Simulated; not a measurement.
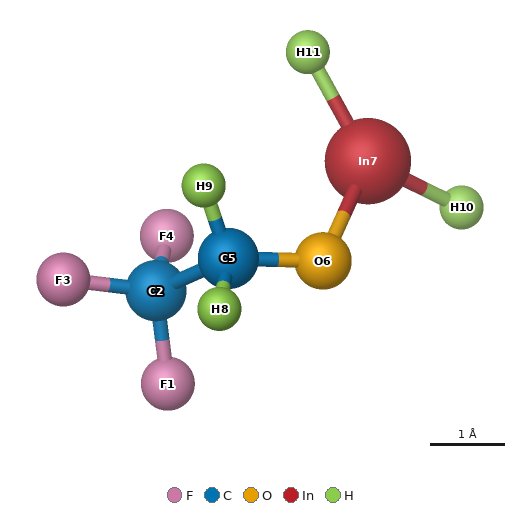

Fig. 1: The starting structure (ball-and-stick view, seen at a tilt; atoms are numbered from 1 in the order of the input). Sticks mark near contacts. Bond lengths as drawn: C–C 1.52 Å, C–F 1.33 to 1.36 Å, C–H 1.10 Å, C–O 1.38 Å, H–In 1.70 to 1.71 Å and In–O 2.02 Å.

# Molecular dynamics of C$_{2}$H$_{4}$F$_{3}$InO

The run: molecular dynamics of C$_{2}$H$_{4}$F$_{3}$InO. Method and program: RKS r2SCAN-rvv10/def2-SVP.

The geometry comes from this level: PBE0-D4/def2-TZVP. Figures and captions count atoms from 1; the log counts them from 0 in places.

### Output
```
Functional definition: r2SCAN+rVV10
  name "r2SCAN+rVV10"
  cite "Furness, Kaplan, Ning, Perdew & Sun, J. Phys. Chem. Lett. 11, 8208 (2020) doi:10.1021/acs.jpclett.0c02405"
  cite "Furness, Kaplan, Ning, Perdew & Sun, J. Phys. Chem. Lett. 11, 9248 (2020) doi:10.1021/acs.jpclett.0c03077"
  cite "Vydrov & Van Voorhis, J. Chem. Phys. 133, 244103 (2010) doi:10.1063/1.3521275"
  cite "Sabatini, Gorni & de Gironcoli, Phys. Rev. B 87, 041108(R) (2013) doi:10.1103/PhysRevB.87.041108"
  cite "Ning et al., Phys. Rev. B 106, 075422 (2022) doi:10.1103/PhysRevB.106.075422"
  parent "r2scan"
  parameter k0 = 0.174
  parameter k1 = 0.065
  parameter a1 = 4.9479
  exchange = r2scan_x(k0 = k0, k1 = k1, a1 = a1)
  correlation = r2scan_c + rvv10(11.95, 0.0093)
1451 factors; their error is unknown
mean field evaluation 1: about -17487.2980 eV, gradient 6.1e1 eV
mean field evaluation 2: about -17411.4666 eV, gradient 1.7e2 eV
mean field evaluation 4: about -17494.2183 eV, gradient 1.2e1 eV
mean field evaluation 8: about -17494.4469 eV, gradient 2.6e-1 eV
mean field evaluation 16: about -17494.3744 eV, gradient 8.9e-4 eV
mean field -17494.37438389 eV, -642.9064004952 hartree, gradient 7.8e-6 eV, S^2 0.000000; 0 other end points of the search recorded, 0 dependent functions left out
the calculation of the forces begins
reference -17494.37439861 eV, -642.9064010361 hartree; 36, 36 occupied and 94, 94 virtual orbitals, 1451 factors
md step     0: t =     0.00 fs  T =   300.0 K  F+E_penalty+E_count = -17494.37438389 eV  E_kin = 0.349002 eV  conserved = -17494.02538190 eV  (30 SCF iters)
these checks for a lower state are left out or cut short: starts, cluster_reference, orbital_swaps, neighbouring_geometries, increment
1451 factors; their error is unknown
mean field -17494.37230991 eV, -642.9063242778 hartree, gradient 1.7e-5 eV, S^2 0.000000; 0 other end points of the search recorded, 0 dependent functions left out
[... from here on the field's lines of each further geometry are left out, up to the last ...]
md step     1: t =     0.50 fs  T =   298.3 K  F+E_penalty+E_count = -17494.37230991 eV  E_kin = 0.346973 eV  conserved = -17494.02533678 eV  (32 SCF iters)
md step     2: t =     1.00 fs  T =   286.0 K  F+E_penalty+E_count = -17494.35778424 eV  E_kin = 0.332658 eV  conserved = -17494.02512676 eV  (32 SCF iters)
md step     3: t =     1.50 fs  T =   265.6 K  F+E_penalty+E_count = -17494.33381880 eV  E_kin = 0.308986 eV  conserved = -17494.02483379 eV  (33 SCF iters)
md step     4: t =     2.00 fs  T =   241.0 K  F+E_penalty+E_count = -17494.30484559 eV  E_kin = 0.280319 eV  conserved = -17494.02452991 eV  (32 SCF iters)
md step     5: t =     2.50 fs  T =   216.0 K  F+E_penalty+E_count = -17494.27557814 eV  E_kin = 0.251320 eV  conserved = -17494.02426695 eV  (32 SCF iters)
md step     6: t =     3.00 fs  T =   194.4 K  F+E_penalty+E_count = -17494.25016425 eV  E_kin = 0.226105 eV  conserved = -17494.02407602 eV  (32 SCF iters)
md step     7: t =     3.50 fs  T =   178.5 K  F+E_penalty+E_count = -17494.23163670 eV  E_kin = 0.207687 eV  conserved = -17494.02397651 eV  (32 SCF iters)
md step     8: t =     4.00 fs  T =   169.9 K  F+E_penalty+E_count = -17494.22158366 eV  E_kin = 0.197648 eV  conserved = -17494.02397699 eV  (32 SCF iters)
md step     9: t =     4.50 fs  T =   168.5 K  F+E_penalty+E_count = -17494.21999776 eV  E_kin = 0.195980 eV  conserved = -17494.02407766 eV  (32 SCF iters)
md step    10: t =     5.00 fs  T =   172.9 K  F+E_penalty+E_count = -17494.22528659 eV  E_kin = 0.201102 eV  conserved = -17494.02426700 eV  (32 SCF iters)
md step    11: t =     5.50 fs  T =   180.6 K  F+E_penalty+E_count = -17494.23448306 eV  E_kin = 0.210075 eV  conserved = -17494.02451742 eV  (32 SCF iters)
md step    12: t =     6.00 fs  T =   188.3 K  F+E_penalty+E_count = -17494.24372059 eV  E_kin = 0.219083 eV  conserved = -17494.02478069 eV  (32 SCF iters)
md step    13: t =     6.50 fs  T =   192.7 K  F+E_penalty+E_count = -17494.24903484 eV  E_kin = 0.224231 eV  conserved = -17494.02498575 eV  (32 SCF iters)
md step    14: t =     7.00 fs  T =   191.4 K  F+E_penalty+E_count = -17494.24748419 eV  E_kin = 0.222657 eV  conserved = -17494.02505187 eV  (32 SCF iters)
md step    15: t =     7.50 fs  T =   183.7 K  F+E_penalty+E_count = -17494.23837233 eV  E_kin = 0.213722 eV  conserved = -17494.02492067 eV  (32 SCF iters)
md step    16: t =     8.00 fs  T =   171.7 K  F+E_penalty+E_count = -17494.22406383 eV  E_kin = 0.199778 eV  conserved = -17494.02460331 eV  (32 SCF iters)
md step    17: t =     8.50 fs  T =   159.8 K  F+E_penalty+E_count = -17494.20970227 eV  E_kin = 0.185857 eV  conserved = -17494.02421122 eV  (32 SCF iters)
md step    18: t =     9.00 fs  T =   152.9 K  F+E_penalty+E_count = -17494.20143099 eV  E_kin = 0.177919 eV  conserved = -17494.02392769 eV  (31 SCF iters)
md step    19: t =     9.50 fs  T =   154.9 K  F+E_penalty+E_count = -17494.20361424 eV  E_kin = 0.180176 eV  conserved = -17494.02390689 eV  (32 SCF iters)
the calculation of the forces begins
reference -17494.21656512 eV, -642.9006007624 hartree; 36, 36 occupied and 94, 94 virtual orbitals, 1451 factors
1451 factors; their error is unknown
mean field evaluation 192: about -17494.2883 eV, gradient 6.9e-2 eV
mean field -17494.21655053 eV, -642.9006002261 hartree, gradient 1.6e-5 eV, S^2 0.000000; 1 other end points of the search recorded, 0 dependent functions left out
the calculation of the forces begins
reference -17494.21656512 eV, -642.9006007624 hartree; 36, 36 occupied and 94, 94 virtual orbitals, 1451 factors
md step    20: t =    10.00 fs  T =   165.8 K  F+E_penalty+E_count = -17494.21655053 eV  E_kin = 0.192911 eV  conserved = -17494.02416852 eV  (31 SCF iters)
```

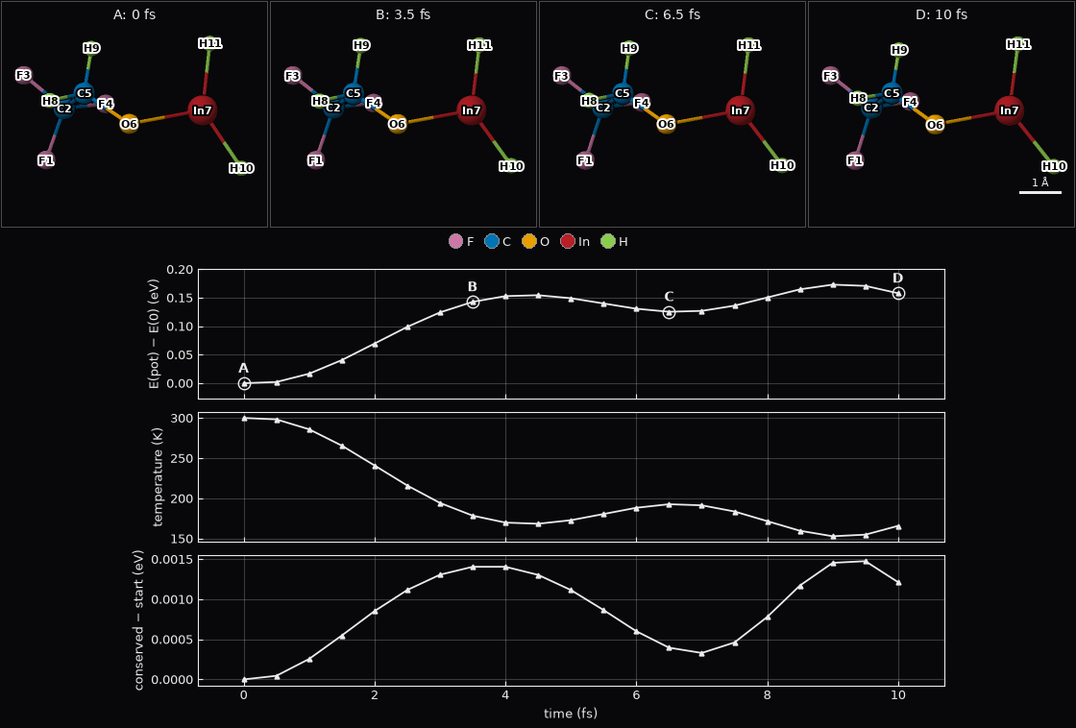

Fig. 2: Frames of the molecular dynamics (ball-and-stick, seen at a tilt) above the curves, on which the letters mark them. The trajectory kept here has 21 frames over 10 fs. The temperature starts at 300 K, ranges from 153 to 300 K and averages 174 K over the second half. The potential energy ends 0.158 eV above its first value. The conserved quantity stays within 0.0015 eV. After an unweighted best fit of the last frame on the first, the root-mean-square displacement is 0.07 Å, and H10 has moved furthest (0.11 Å).

```
Total energy: -17494.21656512 eV, -642.9006007624 hartree
Atom 0 at     0.280193    -0.618018     2.126920 Å, force    -0.108938    -0.279928    -0.024665 eV/Å
Atom 1 at    -0.387846    -0.870871     0.984252 Å, force     0.278428    -0.021434     1.150035 eV/Å
Atom 2 at    -1.383222    -1.720437     1.231630 Å, force    -0.598622    -0.000167     0.438031 eV/Å
Atom 3 at     0.438875    -1.549434     0.185225 Å, force     1.118451    -0.194317    -0.820044 eV/Å
Atom 4 at    -0.858720     0.386324     0.346757 Å, force     0.249513     0.553283     0.864997 eV/Å
Atom 5 at     0.160825     1.250193     0.040540 Å, force     0.544673     0.056849    -0.381580 eV/Å
Atom 6 at     1.364670     0.755128    -1.526598 Å, force     0.355690    -0.068173    -0.256500 eV/Å
Atom 7 at    -1.539533     0.869670     1.048187 Å, force    -0.458632     0.110488     0.393449 eV/Å
Atom 8 at    -1.438610     0.010295    -0.460516 Å, force    -1.050875    -0.209750    -1.637627 eV/Å
Atom 9 at     2.953104     1.463779    -1.458930 Å, force    -0.353148    -0.089852     0.082060 eV/Å
Atom 10 at     0.586141    -0.219572    -2.738451 Å, force     0.023459     0.143001     0.191844 eV/Å
Dipole moment:     0.021792     0.110782    -0.448433 e Å
```

### Trajectory as extended XYZ (Å, eV, eV/Å), 9 of the 21 frames kept, from step=0 to step=20
```
11
Properties=species:S:1:pos:R:3:forces:R:3 step=0 time_fs=0.0 energy=-17494.37438 temperature=300.0
F     0.2491   -0.6663    2.1552    0.1265   0.1022   0.1988
C    -0.3867   -0.8647    1.0019   -0.1054   0.1335   0.0372
F    -1.3855   -1.7223    1.2251   -0.2210  -0.1391   0.0101
F     0.4966   -1.4905    0.1790    0.2344  -0.0470  -0.2789
C    -0.8806    0.4218    0.3685    0.2608  -0.0505   0.0324
O     0.1692    1.2410    0.0191   -0.0002   0.1626   0.2501
In    1.3633    0.7488   -1.5320    0.1582  -0.1379  -0.1780
H    -1.5259    0.9089    1.1112   -0.2233   0.1193   0.2279
H    -1.5200    0.1161   -0.4757   -0.2525  -0.1351  -0.2439
H     2.9021    1.4415   -1.3277    0.0684   0.0387   0.0210
H     0.5183   -0.1343   -2.7246   -0.0459  -0.0468  -0.0767
11
Properties=species:S:1:pos:R:3:forces:R:3 step=2 time_fs=1.0 energy=-17494.35778 temperature=286.0
F     0.2522   -0.6614    2.1524    0.0755   0.0562   0.1160
C    -0.3873   -0.8656    0.9958   -0.0259   0.1199   0.4439
F    -1.3843   -1.7219    1.2255   -0.2909  -0.1268   0.0299
F     0.4891   -1.4959    0.1813    0.3998  -0.1105  -0.4388
C    -0.8741    0.4181    0.3689   -0.5554  -0.1255  -0.6323
O     0.1673    1.2416    0.0216    0.1177   0.1370   0.1316
In    1.3634    0.7495   -1.5314    0.0389  -0.1551  -0.1257
H    -1.5219    0.9198    1.1093   -0.1715  -0.0765   0.0646
H    -1.5278    0.0813   -0.4990    0.2792   0.2546   0.4954
H     2.8904    1.4343   -1.3456    0.2632   0.1386   0.0668
H     0.5336   -0.1365   -2.7184   -0.1305  -0.1119  -0.1514
11
Properties=species:S:1:pos:R:3:forces:R:3 step=5 time_fs=2.5 energy=-17494.27558 temperature=216.0
F     0.2571   -0.6539    2.1484    0.0034  -0.0105   0.0015
C    -0.3882   -0.8668    0.9876    0.0748   0.0883   0.9997
F    -1.3827   -1.7215    1.2261   -0.3868  -0.1029   0.0659
F     0.4783   -1.5040    0.1843    0.6416  -0.2034  -0.6626
C    -0.8654    0.4123    0.3685   -1.4377  -0.0768  -1.1110
O     0.1647    1.2427    0.0256    0.2841   0.1010  -0.0448
In    1.3637    0.7505   -1.5306   -0.1148  -0.1780  -0.0610
H    -1.5187    0.9341    1.1070   -0.0590  -0.3721  -0.1834
H    -1.5336    0.0347   -0.5238    0.7242   0.6792   1.1079
H     2.8780    1.4262   -1.3712    0.4973   0.2606   0.1186
H     0.5539   -0.1420   -2.7121   -0.2272  -0.1852  -0.2309
11
Properties=species:S:1:pos:R:3:forces:R:3 step=8 time_fs=4.0 energy=-17494.22158 temperature=169.9
F     0.2619   -0.6464    2.1444   -0.0571  -0.0756  -0.0877
C    -0.3890   -0.8679    0.9811    0.1654   0.0686   1.4470
F    -1.3816   -1.7211    1.2268   -0.4739  -0.0813   0.1118
F     0.4682   -1.5124    0.1866    0.8546  -0.2818  -0.8461
C    -0.8591    0.4064    0.3661   -1.8109   0.0403  -1.1039
O     0.1624    1.2439    0.0295    0.4516   0.0905  -0.2161
In    1.3639    0.7515   -1.5298   -0.1793  -0.1788  -0.0260
H    -1.5169    0.9406    1.1011   -0.0142  -0.5498  -0.2948
H    -1.5245    0.0023   -0.5256    0.7515   0.8654   1.1205
H     2.8761    1.4237   -1.3942    0.5768   0.3096   0.1405
H     0.5694   -0.1514   -2.7106   -0.2646  -0.2071  -0.2451
11
Properties=species:S:1:pos:R:3:forces:R:3 step=10 time_fs=5.0 energy=-17494.22529 temperature=172.9
F     0.2651   -0.6415    2.1416   -0.0885  -0.1184  -0.1276
C    -0.3894   -0.8685    0.9782    0.2250   0.0679   1.6615
F    -1.3811   -1.7209    1.2274   -0.5261  -0.0700   0.1490
F     0.4620   -1.5182    0.1876    0.9691  -0.3181  -0.9346
C    -0.8568    0.4025    0.3634   -1.7553   0.1148  -0.8918
O     0.1611    1.2448    0.0319    0.5585   0.0999  -0.3201
In    1.3640    0.7521   -1.5292   -0.1548  -0.1627  -0.0254
H    -1.5159    0.9386    1.0937   -0.0536  -0.5641  -0.2586
H    -1.5094   -0.0092   -0.5135    0.5568   0.8468   0.8216
H     2.8817    1.4256   -1.4079    0.5213   0.2912   0.1389
H     0.5767   -0.1601   -2.7125   -0.2522  -0.1871  -0.2128
11
Properties=species:S:1:pos:R:3:forces:R:3 step=12 time_fs=6.0 energy=-17494.24372 temperature=188.3
F     0.2682   -0.6366    2.1388   -0.1119  -0.1599  -0.1494
C    -0.3896   -0.8691    0.9766    0.2814   0.0731   1.7904
F    -1.3810   -1.7208    1.2280   -0.5708  -0.0606   0.1921
F     0.4562   -1.5241    0.1881    1.0556  -0.3362  -0.9894
C    -0.8558    0.3987    0.3600   -1.4342   0.2086  -0.5005
O     0.1603    1.2457    0.0342    0.6469   0.1155  -0.4061
In    1.3642    0.7527   -1.5287   -0.0815  -0.1370  -0.0449
H    -1.5155    0.9312    1.0839   -0.1472  -0.4919  -0.1392
H    -1.4892   -0.0127   -0.4937    0.1865   0.6936   0.2696
H     2.8922    1.4303   -1.4203    0.3894   0.2367   0.1285
H     0.5815   -0.1706   -2.7164   -0.2142  -0.1419  -0.1512
11
Properties=species:S:1:pos:R:3:forces:R:3 step=15 time_fs=7.5 energy=-17494.23837 temperature=183.7
F     0.2728   -0.6294    2.1345   -0.1304  -0.2156  -0.1447
C    -0.3894   -0.8698    0.9769    0.3397   0.0719   1.7829
F    -1.3812   -1.7206    1.2291   -0.6150  -0.0454   0.2702
F     0.4486   -1.5333    0.1880    1.1291  -0.3226  -0.9991
C    -0.8563    0.3933    0.3542   -0.5344   0.4444   0.3838
O     0.1597    1.2473    0.0371    0.7080   0.1275  -0.4780
In    1.3643    0.7536   -1.5279    0.0835  -0.0957  -0.1077
H    -1.5179    0.9118    1.0673   -0.3417  -0.2628   0.1328
H    -1.4571   -0.0065   -0.4615   -0.6184   0.2256  -0.9228
H     2.9143    1.4413   -1.4366    0.1064   0.1141   0.1066
H     0.5852   -0.1887   -2.7248   -0.1268  -0.0413  -0.0240
11
Properties=species:S:1:pos:R:3:forces:R:3 step=18 time_fs=9.0 energy=-17494.20143 temperature=152.9
F     0.2773   -0.6225    2.1300   -0.1262  -0.2587  -0.0900
C    -0.3887   -0.8705    0.9804    0.3312   0.0330   1.4936
F    -1.3822   -1.7205    1.2305   -0.6202  -0.0224   0.3660
F     0.4424   -1.5429    0.1867    1.1399  -0.2596  -0.9188
C    -0.8579    0.3888    0.3492    0.2524   0.6291   1.0333
O     0.1601    1.2490    0.0394    0.6496   0.1008  -0.4541
In    1.3645    0.7545   -1.5271    0.2579  -0.0707  -0.1957
H    -1.5276    0.8868    1.0534   -0.4778  -0.0049   0.3604
H    -1.4380    0.0047   -0.4488   -1.1868  -0.2032  -1.7956
H     2.9387    1.4548   -1.4507   -0.1887  -0.0165   0.0886
H     0.5860   -0.2076   -2.7337   -0.0312   0.0729   0.1122
11
Properties=species:S:1:pos:R:3:forces:R:3 step=20 time_fs=10.0 energy=-17494.21655 temperature=165.8
F     0.2802   -0.6180    2.1269   -0.1089  -0.2799  -0.0247
C    -0.3878   -0.8709    0.9843    0.2784  -0.0214   1.1500
F    -1.3832   -1.7204    1.2316   -0.5986  -0.0002   0.4380
F     0.4389   -1.5494    0.1852    1.1185  -0.1943  -0.8200
C    -0.8587    0.3863    0.3468    0.2495   0.5533   0.8650
O     0.1608    1.2502    0.0405    0.5447   0.0568  -0.3816
In    1.3647    0.7551   -1.5266    0.3557  -0.0682  -0.2565
H    -1.5395    0.8697    1.0482   -0.4586   0.1105   0.3934
H    -1.4386    0.0103   -0.4605   -1.0509  -0.2097  -1.6376
H     2.9531    1.4638   -1.4589   -0.3531  -0.0899   0.0821
H     0.5861   -0.2196   -2.7385    0.0235   0.1430   0.1918
```

The run was set up as follows.

### The input
```yaml
crystal:
  periodic: [false, false, false]
  atoms:
    - {symbol: F, position_ang: [0.249067, -0.666329, 2.155169]}
    - {symbol: C, position_ang: [-0.386677, -0.864663, 1.001854]}
    - {symbol: F, position_ang: [-1.385531, -1.722317, 1.225130]}
    - {symbol: F, position_ang: [0.496644, -1.490536, 0.178973]}
    - {symbol: C, position_ang: [-0.880594, 0.421841, 0.368531]}
    - {symbol: O, position_ang: [0.169246, 1.241036, 0.019071]}
    - {symbol: In, position_ang: [1.363274, 0.748772, -1.531984]}
    - {symbol: H, position_ang: [-1.525877, 0.908942, 1.111245]}
    - {symbol: H, position_ang: [-1.519951, 0.116056, -0.475699]}
    - {symbol: H, position_ang: [2.902078, 1.441487, -1.327730]}
    - {symbol: H, position_ang: [0.518312, -0.134269, -2.724571]}
basis:
  gaussian: {orbitals: def2-SVP}
hamiltonian: {xc: {name: r2SCAN}, dispersion: rvv10}
md: {timestep: 0.5 fs, n_steps: 20, ensemble: nvt_nose_hoover, temperature: 300, initial_velocities: maxwell_boltzmann, seed: 501}
```

Command:
```bash
dft run in.yaml --threads 4 --pin off --events-out ev --progress --plain --max-ram 11315MiB
```

### Summary

- outcome: finished
- mean temperature over the second half: 174 K
- trajectory: 20 steps, 10 fs
- ensemble: nvt_nose_hoover
- temperature in the input: 300 K
- time step: 0.5 fs
- potential energy (last step): −17494.2166 eV
- SCF solution under orbital rotations (last step): stable
- largest force (length of the vector) (last step): 1.957 eV/Å
- dipole moment (last step): 2.22 D
- hardware: 4 threads of Arm Neoverse V1, 23 GiB of memory available, shared host
- wall time: 2.3 min (CPU time 8.8 min)
- peak memory: 0.59 GiB

### Remarks

So short a trajectory is not equilibrated. The mean temperature stays far from the 300 K of the thermostat over the second half: the run isn't equilibrated.
